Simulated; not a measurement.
# Ga2AsP: the cost of one run

Computed with an electronic-structure code (DFT LDA, scalar-relativistic, plane waves, PAW, unless a step's input says otherwise).

1 further run of the same task is left out (set aside as unsound or not needed).

## 1. Starting point

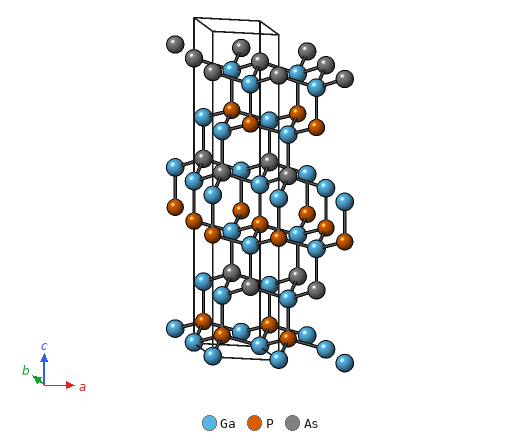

The starting structure, seen slightly off an axis (gallium blue, phosphorus orange, arsenic grey). 2×2×1 cells are drawn. The cell drawn here is the conventional one.

As a file:

```xyz
4
Lattice="1.9651 1.1346 6.4173 -1.9651 1.1346 6.4173 0.0000 -2.2691 6.4173" Properties=species:S:1:pos:R:3 pbc="T T T"
Ga    0.0000    0.0000   19.2047
Ga    0.0000    0.0000    9.6739
P     0.0000    0.0000   12.0328
As    0.0000    0.0000    2.4052
```

The structure comes from the Materials Project (structure only).

## 2. Probe: one point at the start

input.yaml

```yaml
crystal:
  lattice:
    - [1.965109438, 1.134556463, 6.4172648725]
    - [-1.965109438, 1.134556463, 6.4172648725]
    - [0.0, -2.2691129261, 6.4172648725]
  atoms:
    - { symbol: Ga, position: [0.9975557, 0.9975557, 0.9975557] }
    - { symbol: Ga, position: [0.50249104, 0.50249104, 0.50249104] }
    - { symbol: P, position: [0.62501978, 0.62501978, 0.62501978] }
    - { symbol: As, position: [0.12493347, 0.12493347, 0.12493347] }
basis:
  ecutwfc: 420
kpoints:
  mp_grid: { grid: [6, 6, 6] }
hamiltonian:
  xc: lda
scf:
  occupations: { method: gaussian, width: 0.1 }
output:
  forces: true
  stress: true
  eigenvalues: true
```

Launch:

```console
dft run input.yaml --threads 1 --pin off --max-ram 2560MiB --backend cpu --events-out ev --progress --plain --runs-dir out
```

What time and memory should one allow on 1 thread of AMD EPYC (Zen 3), shared host?

About 19 s, with a peak of 0.37 GiB.
